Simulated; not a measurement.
**The hydrogen on a lattice site H_Cl in NaCl (Fm-3m) at charge 0**

Aim: the structure, spin and electronic states of H_Cl in NaCl (Fm-3m) with charge 0. The model is a cell of 54 host atoms with 1 Cl taken out and 1 H put in.

Method: plane-wave PAW DFT, PBEsol; relaxation and single points of a defect supercell.

## (1) Set-up

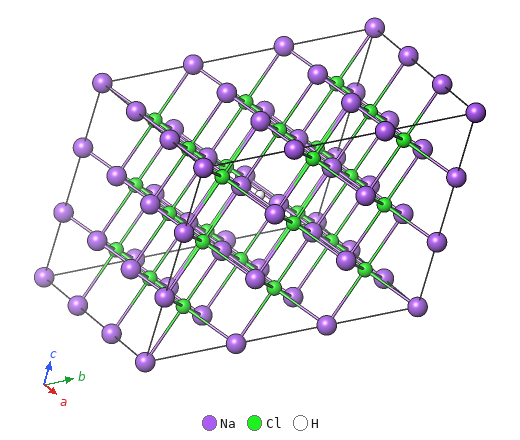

Start, viewed slightly off an axis; sodium purple, chlorine green, hydrogen white. Bonds to atoms that aren't drawn are left out. Some periodic images of atoms are drawn too.

The cell holds 54 atoms: 27 Na, 26 Cl and 1 H. Its edges and angles: a = 11.883 Å, b = 11.883 Å, c = 11.883 Å, α = 60.0°, β = 60.0°, γ = 60.0°. It derives from NaCl (space group Fm-3m). Nearest the centre at fractional (0.500, 0.500, 0.500): H28 at 0.00 Å, Na51 at 2.80 Å, Na47 at 2.80 Å, Na35 at 2.80 Å, Na45 at 2.80 Å, Na29 at 2.80 Å, Na33 at 2.80 Å, Cl10 at 3.96 Å.

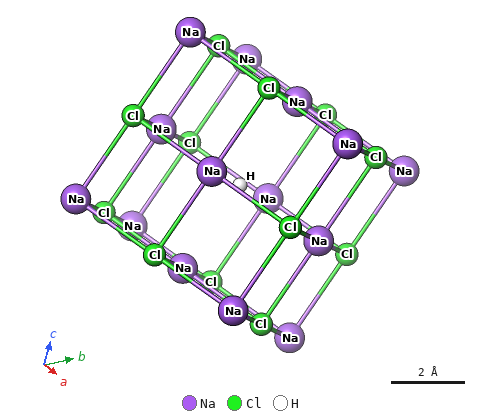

The atoms within 5 Å of the centre.

Structure file:

```xyz
54
Lattice="0.0000 8.4029 8.4029 8.4029 0.0000 8.4029 8.4029 8.4029 0.0000" Properties=species:S:1:pos:R:3 pbc="T T T"
Na    0.0000    0.0000    0.0000
Cl    2.8010    2.8010    2.8010
Na    2.8010    2.8010    0.0000
Cl    5.6019    5.6019    2.8010
Na    5.6019    5.6019    0.0000
Cl    8.4029    8.4029    2.8010
Na    2.8010    0.0000    2.8010
Cl    5.6019    2.8010    5.6019
Na    5.6019    2.8010    2.8010
Cl    8.4029    5.6019    5.6019
Na    8.4029    5.6019    2.8010
Cl   11.2038    8.4029    5.6019
Na    5.6019    0.0000    5.6019
Cl    8.4029    2.8010    8.4029
Na    8.4029    2.8010    5.6019
Cl   11.2038    5.6019    8.4029
Na   11.2038    5.6019    5.6019
Cl   14.0048    8.4029    8.4029
Na    0.0000    2.8010    2.8010
Cl    2.8010    5.6019    5.6019
Na    2.8010    5.6019    2.8010
Cl    5.6019    8.4029    5.6019
Na    5.6019    8.4029    2.8010
Cl    8.4029   11.2038    5.6019
Na    2.8010    2.8010    5.6019
Cl    5.6019    5.6019    8.4029
Na    5.6019    5.6019    5.6019
H     8.4029    8.4029    8.4029
Na    8.4029    8.4029    5.6019
Cl   11.2038   11.2038    8.4029
Na    5.6019    2.8010    8.4029
Cl    8.4029    5.6019   11.2038
Na    8.4029    5.6019    8.4029
Cl   11.2038    8.4029   11.2038
Na   11.2038    8.4029    8.4029
Cl   14.0048   11.2038   11.2038
Na    0.0000    5.6019    5.6019
Cl    2.8010    8.4029    8.4029
Na    2.8010    8.4029    5.6019
Cl    5.6019   11.2038    8.4029
Na    5.6019   11.2038    5.6019
Cl    8.4029   14.0048    8.4029
Na    2.8010    5.6019    8.4029
Cl    5.6019    8.4029   11.2038
Na    5.6019    8.4029    8.4029
Cl    8.4029   11.2038   11.2038
Na    8.4029   11.2038    8.4029
Cl   11.2038   14.0048   11.2038
Na    5.6019    5.6019   11.2038
Cl    8.4029    8.4029   14.0048
Na    8.4029    8.4029   11.2038
Cl   11.2038   11.2038   14.0048
Na   11.2038   11.2038   11.2038
Cl   14.0048   14.0048   14.0048
```

Known beforehand: the electronic dielectric constant, 2.56, and the static one, 6.02, from a response run on this crystal (DFPT, PBEsol) at that run's own cell.

The cell's shortest repeat is 11.9 Å.

## (2) Relaxation, PBEsol

Random displacements of about 0.05 Å break the site symmetry at the start, so that the relaxation can reach a distorted minimum if there is one. Forces are taken at one point at (¼, ¼, ¼).

File q0.relax/input.yaml:

```yaml
crystal:
  lattice:
    - [0.0, 2.80096063, 2.80096063]
    - [2.80096063, 0.0, 2.80096063]
    - [2.80096063, 2.80096063, 0.0]
  atoms:
    - { symbol: Na, position: [0.0, 0.0, 0.0] }
    - { symbol: Cl, position: [0.5, 0.5, 0.5] }
  supercell: [3, 3, 3]
  defects: [{ substitution: { at: 27, symbol: H } }]
basis:
  ecutwfc: 420
  xc_grid: 2
hamiltonian:
  xc: pbesol
  pseudopotentials: { kind: paw, paw: { folder: soft_1 }, xc_functional: pbe }
kpoints:
  mp_grid: { grid: [1, 1, 1], shift: [0.25, 0.25, 0.25] }
scf:
  occupations: { method: fixed }
  max_iter: 60
output:
  forces: true
  charged_corrections: { epsilon: 2.56, static_epsilon: 6.02 }
relax:
  f_tol: 0.02
  max_steps: 80
  random_displacement: { amplitude: 0.05, seed: 4405 }
checkpoint:
  write: "../q0.relax.run"
  compress: false
  write_wavefunctions: true
  write_every: 100000
```

Started as:

```console
$ dft run input.yaml --threads 4 --pin off --max-ram 7536MiB --backend cpu --events-out ev --progress --plain --runs-dir out
```

Numbers of over 12 decimals in the logs are rounded to 6 here.

What it wrote:

```text
[... repeated set-up lines and file paths are left out, and long positions are rounded to six places ...]
Engine: dft, aarch64-unknown-linux-gnu
Pseudopotentials: kind: paw
Pseudopotential: Na, paw, valence charge 9, recommended cutoff 420 eV (normal), soft_1/Na.paw
Pseudopotential: Cl, paw, valence charge 7, recommended cutoff 420 eV (normal), soft_1/Cl.paw
Pseudopotential: H, paw, valence charge 1, recommended cutoff 420 eV (normal), soft_1/H.paw
Functional definition: PBEsol
  exchange = pbesol_x
  correlation = pbesol_c
Crystal: 54 atoms, lattice volume = 1186.628 Å³
Basis set: ecut = 420 eV, 23289 PW (Γ), exchange–correlation on 160×160×160 points (8 copies of the dense FFT grid, shifted against one another)
Bands: 267, of which v1, the nominal top of the filled ones, is band 213 counted from 1 (212 counted from 0)
Symmetry: 1 space group operations
k-points: 1
Non-local potential: Na, projectors of the file, l = 0: 3, l = 1: 2, l = 2: 1
Non-local potential: Cl, projectors of the file, l = 0: 2, l = 1: 2, l = 2: 1
Non-local potential: H, projectors of the file, l = 0: 2, l = 1: 1
PAW form: soft (Blöchl's): semilocal exchange-correlation on the pseudo side does not see the compensation charge
PAW frozen core: Na, regenerated for the run's functional, and the local potential with it (the file was generated under x = pbe(κ = 0.804, μ = 0.219515), c = pbe(β = 0.066725))
PAW frozen core: Cl, regenerated for the run's functional, and the local potential with it (the file was generated under x = pbe(κ = 0.804, μ = 0.219515), c = pbe(β = 0.066725))
PAW one-centre angular grid: Na, 110 points (default); XC on 64 Gauss nodes
PAW one-centre angular grid: Cl, 110 points (default); XC on 64 Gauss nodes
PAW one-centre angular grid: H, 110 points (default); XC on 64 Gauss nodes
Initial density: superposition of atomic densities (chi_scale 0.1, normalization cell, long waves kept (reshape's long-wave potential 0.26 eV rms))
Initial wavefunctions: pseudopotential atomic-orbital guess
Functional: x = pbesol(κ = 0.804, μ = 0.123457), c = pbesol(β = 0.046)
SCF iter   1: F=—  HF=-67566.402860 eV  |F-HF|=—  |Δ(HF+E_count)|=         —  Δρ=7.38e-2  dr2=5.80e1  ethr=3.10e-3  ⟨swp⟩=5.0  Hψ=729  notcnv=0  defer=50
preconditioner: auto → Resta (q_TF=auto, 2.300 Å⁻¹)  ε∞=2.9  [insulator: Δε(μ)=3.965 eV  Ē_g=11.274 eV  n_scr=258 (ndim 8)  ℏωp=15.6 eV  f_vac=0.000  ε∞_Penn≈2.9]
SCF iter   2: F=—  HF=-67542.297226 eV  |F-HF|=—  |Δ(HF+E_count)|=    2.41e1  Δρ=2.32e-2  dr2=8.46e0  ethr=3.10e-3  ⟨swp⟩=3.0  Hψ=505  notcnv=0  defer=50
SCF iter   3: F=—  HF=-67538.920312 eV  |F-HF|=—  |Δ(HF+E_count)|=    3.38e0  Δρ=7.33e-3  dr2=9.13e-1  ethr=1.99e-3  ⟨swp⟩=4.0  Hψ=476  notcnv=0  defer=52
SCF iter   4: F=—  HF=-67538.658518 eV  |F-HF|=—  |Δ(HF+E_count)|=   2.62e-1  Δρ=1.13e-3  dr2=2.07e-2  ethr=2.14e-4  ⟨swp⟩=5.0  Hψ=501  notcnv=0  defer=52
SCF iter   5: F=—  HF=-67538.670446 eV  |F-HF|=—  |Δ(HF+E_count)|=   1.19e-2  Δρ=5.35e-4  dr2=2.20e-3  ethr=4.87e-6  ⟨swp⟩=3.0  Hψ=406  notcnv=0  defer=52
SCF iter   6: F=—  HF=-67538.671730 eV  |F-HF|=—  |Δ(HF+E_count)|=   1.28e-3  Δρ=8.53e-5  dr2=9.11e-5  ethr=5.17e-7  ⟨swp⟩=2.0  Hψ=482  notcnv=0  defer=52
SCF iter   7: F=—  HF=-67538.671887 eV  |F-HF|=—  |Δ(HF+E_count)|=   1.56e-4  Δρ=2.12e-5  dr2=6.48e-6  ethr=2.35e-9  ⟨swp⟩=5.0  Hψ=881  notcnv=0
SCF iter   8: F=-67538.671892 eV  HF=-67538.671893 eV  |F-HF|=7.65e-8  |Δ(HF+E_count)|=   5.95e-6  Δρ=6.71e-6  dr2=5.93e-7  ethr=1.52e-9  ⟨swp⟩=3.0  Hψ=843  notcnv=0
SCF 1 converged in 8 iterations: F = -67538.671892 eV  dr2 = 5.93e-7
  greatest PAW one-centre occupation: 0.999 electrons in one spin orbital (limit 2), on the Na atom at site 2 (counted from 0), in its partial waves of l = 0
relax step   1: F+E_penalty+E_count = -67538.67189246 eV  Δ(F+E_penalty+E_count) = +0.000e0 eV  max|allowed force component| = 2.275e-1 eV/Å  Δτ_max = 0.0000 Å  (8 SCF iters, dr2 threshold 1.00e-5 eV, accepted)
[... the SCF cycles and remarks between the steps are left out from here to the last step ...]
relax step   2: F+E_penalty+E_count = -67538.85678703 eV  Δ(F+E_penalty+E_count) = -1.849e-1 eV  max|allowed force component| = 1.076e-1 eV/Å  Δτ_max = 0.1428 Å  (6 SCF iters, dr2 threshold 3.23e-6 eV, accepted)
relax step   3: F+E_penalty+E_count = -67538.89145985 eV  Δ(F+E_penalty+E_count) = -3.467e-2 eV  max|allowed force component| = 7.801e-3 eV/Å  Δτ_max = 0.0597 Å  (7 SCF iters, dr2 threshold 7.23e-7 eV, accepted)
iter 1 solved again at ethr=3.81e-11 eV; its pass at ethr=3.10e-3 eV (dr2=1.62e-7 eV) is discarded
SCF iter   1: F=—  HF=-67538.891417 eV  |F-HF|=—  |Δ(HF+E_count)|=         —  Δρ=2.98e-6  dr2=1.62e-7  ethr=3.81e-11  ⟨swp⟩=1.0  Hψ=707  notcnv=0  defer=50
SCF iter   2: F=-67538.891460 eV  HF=-67538.891460 eV  |F-HF|=2.30e-9  |Δ(HF+E_count)|=   4.25e-5  Δρ=1.30e-6  dr2=2.80e-8  ethr=2.35e-11  ⟨swp⟩=3.0  Hψ=992  notcnv=0
SCF 4 converged in 2 iterations: F = -67538.891460 eV  dr2 = 2.80e-8
relax step   4: F+E_penalty+E_count = -67538.89145990 eV  Δ(F+E_penalty+E_count) = -5.341e-8 eV  max|allowed force component| = 7.773e-3 eV/Å  Δτ_max = 0.0000 Å  (2 SCF iters, accepted)
NSCF: frozen V_eff on 1 k-points
the search or the solves at the SCF's close seem to have found levels that the self-consistency loop had missed (the run counts 1). By its estimate they hold under 1e-12 electrons; where the run keeps them, the occupations were computed again with them
SCF converged after 2 iterations
Free energy (F): -67538.891460 eV
Harris-Foulkes:  -67538.891460 eV  (|F-HF|=2.30e-9)
Internal energy: -67538.891460 eV  (E = F + TS)
E sigma→0 (E₀):  -67538.891460 eV
Fermi energy:    2.217560 eV
--- Per-component energies (eV) ---
  E_band       = -6314.795478
  E_kinetic    = 7059.353387
  E_local      = -45131.144115  (includes V_loc(G=0)·N_el)
  E_nonlocal   = 8349.036779
  E_hartree    = 15225.268309
  E_xc         = -3774.848142
  E_vxc        = -4322.117887  (∫ρ·V_xc dr)
  E_paw        = -24338.451988  (= ΣΔE_a)
  E_vpaw       = -2720.465403  (= ΣTr[D̂ρ^β])
  E_aug_tail   = 0.002705  (compensation charges beyond the density's cutoff)
  E_ewald      = -24931.624364
  E_core_change = 3.515970  (= ΣΔE_core)
  E_smearing   = -0.000000  (= −TS)
  E_closure    = -0.000000  (closes the sum)
  Σ components = -67538.891460   (vs F -67538.891460, Δ=0.00e0)
--- Forces (eV/Å), atoms counted from 1 ---
  atom   1  Na     0.00407458    -0.00273314     0.00311708
  atom   2  Cl     0.00492323     0.00140916     0.00231638
  [... 9 atoms left out ...]
  atom  12  Cl     0.00514493    -0.00054650    -0.00260260
  [... 15 atoms left out ...]
  atom  28  H     -0.00086165    -0.00178133    -0.00218669
  atom  29  Na     0.00055804     0.00027866     0.00287951
  atom  30  Cl     0.00252927     0.00133365     0.00274290
  [... 1 atom left out ...]
  atom  32  Cl    -0.00285178    -0.00524586     0.00473737
  atom  33  Na    -0.00119389     0.00092429     0.00005355
  [... 1 atom left out ...]
  atom  35  Na    -0.00289683    -0.00306589     0.00254896
  [... 9 atoms left out ...]
  atom  45  Na     0.00360879    -0.00235951     0.00011703
  [... 1 atom left out ...]
  atom  47  Na     0.00056054    -0.00720535     0.00016506
  [... 3 atoms left out ...]
  atom  51  Na     0.00068467     0.00312514    -0.00482589
  [... 3 atoms left out ...]
  max |Σ_I F_I| component: 5.97e-5 eV/Å
--- Band table (eV) ---
  k-point 0: bands = ["-47.6098", "-47.6090", "-47.6088", "-47.6086", [... 259 left out ...] "10.8076", "10.8834", "10.8963", "10.8972"]
--- Relaxed structure (4 steps of the walk, 4 accepted, 0 SCFs on fresh bases) ---
  F+E_penalty+E_count = -67538.89145990 eV   max|allowed force component| = 7.773e-3 eV/Å
  atoms:
    - { symbol: Na, position: [-0.000189, -0.000419, 0.000232] }
    - { symbol: Cl, position: [0.166509, 0.166712, 0.166855] }
    [... 9 atoms left out ...]
    - { symbol: Cl, position: [0.168025, 0.499961, 0.831696] }
    [... 15 atoms left out ...]
    - { symbol: H, position: [0.499783, 0.500265, 0.500158] }
    - { symbol: Na, position: [0.340037, 0.340228, 0.659808] }
    - { symbol: Cl, position: [0.499607, 0.499801, 0.832010] }
    [... 1 atom left out ...]
    - { symbol: Cl, position: [0.499577, 0.831536, 0.168711] }
    - { symbol: Na, position: [0.340131, 0.659364, 0.340819] }
    [... 1 atom left out ...]
    - { symbol: Na, position: [0.340264, 0.659327, 0.659834] }
    [... 9 atoms left out ...]
    - { symbol: Na, position: [0.659598, 0.340042, 0.340329] }
    [... 1 atom left out ...]
    - { symbol: Na, position: [0.659746, 0.339950, 0.660120] }
    [... 3 atoms left out ...]
    - { symbol: Na, position: [0.659351, 0.659507, 0.340504] }
    [... 3 atoms left out ...]
```

Wall time 45 s (4 threads of Arm Neoverse V2, shared host); peak memory 1.9 GiB; 2.8 min of CPU time.

The steps of the relaxation:

```csv
step,energy less that of the first step (eV),largest force component (eV/Å)
1,0.0000,0.2275
2,-0.1849,0.1076
3,-0.2196,0.0078
4,-0.2196,0.0078
```

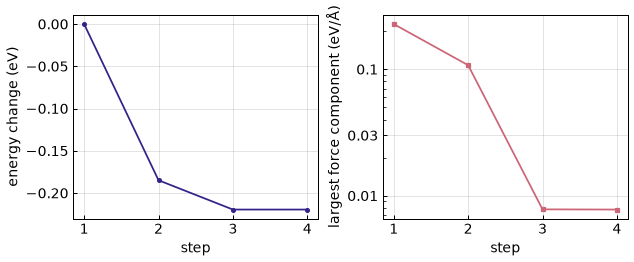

Energy and largest force along the relaxation.

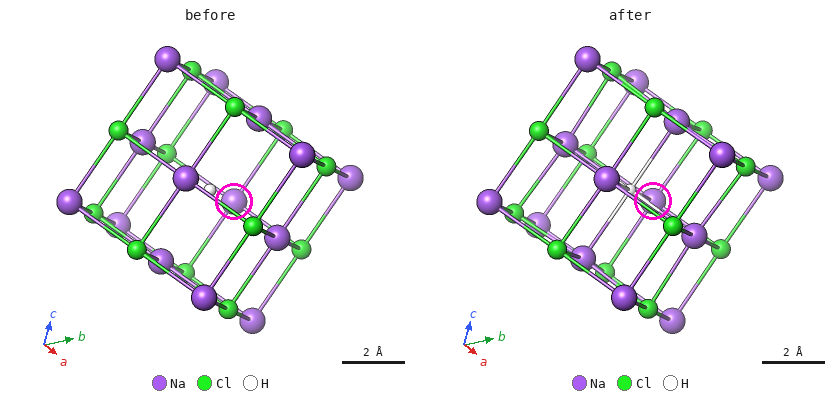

Before and after: the atoms that start within 5 Å of the centre. Na33, which moves most, is ringed if it is among them.

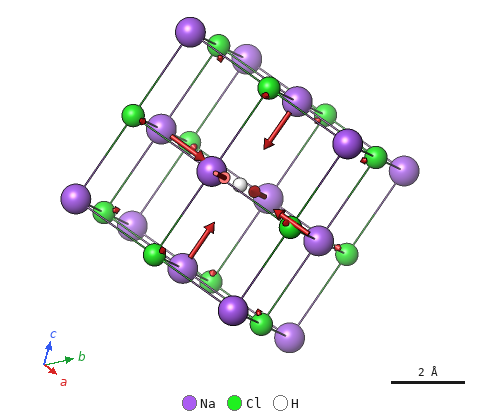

Displacements in the relaxation from the typed sites near the centre, exaggerated, the mean shift taken out; the longest in the cell stands for 0.12 Å.

The atoms that moved most (Å, from the sites as typed, ahead of the random displacement, the mean shift of all atoms taken out):

```csv
atom,dx,dy,dz,length
Na33,0.001,0.121,-0.001,0.121
Na35,-0.120,0.002,0.000,0.120
Na51,-0.001,0.000,-0.119,0.119
Na29,-0.001,0.000,0.117,0.117
Na45,0.114,0.000,0.000,0.114
Na47,0.000,-0.112,0.001,0.112
Cl50,-0.001,-0.001,-0.022,0.022
Cl32,0.001,0.015,-0.016,0.021
```

The largest force component ends at 0.0078 eV/Å, within the tolerance of 0.02 eV/Å. The energy fell by 0.22 eV, counted from the randomly displaced start.

Neighbours of H28 at the end:

```csv
atom,distance (Å)
Na35,2.678
Na51,2.679
Na33,2.680
Na29,2.687
Na47,2.688
Na45,2.689
Cl32,3.938
Cl34,3.938
Cl30,3.940
Cl16,3.940
Cl46,3.940
Cl12,3.941
Cl44,3.942
Cl40,3.942
Cl24,3.943
Cl26,3.943
```

(Continued in part 2 of 2.)

[Logs are printed without paths, hosts, clocks, repeated set-up lines and the standing remarks that a program may print on its own settings, such as how far it seeks lower states.]

[Hosts, paths, dates, database ids (printed as entryN), source tags and the programs' standing remarks are cut or masked in the printed files.]

[A defect's name tells the site on which it was built; relaxed atoms can leave that site.]

[For some hosts the program warned that the k-mesh of the response run may be too coarse for force constants and the static dielectric constant; such warnings are not shown here.]
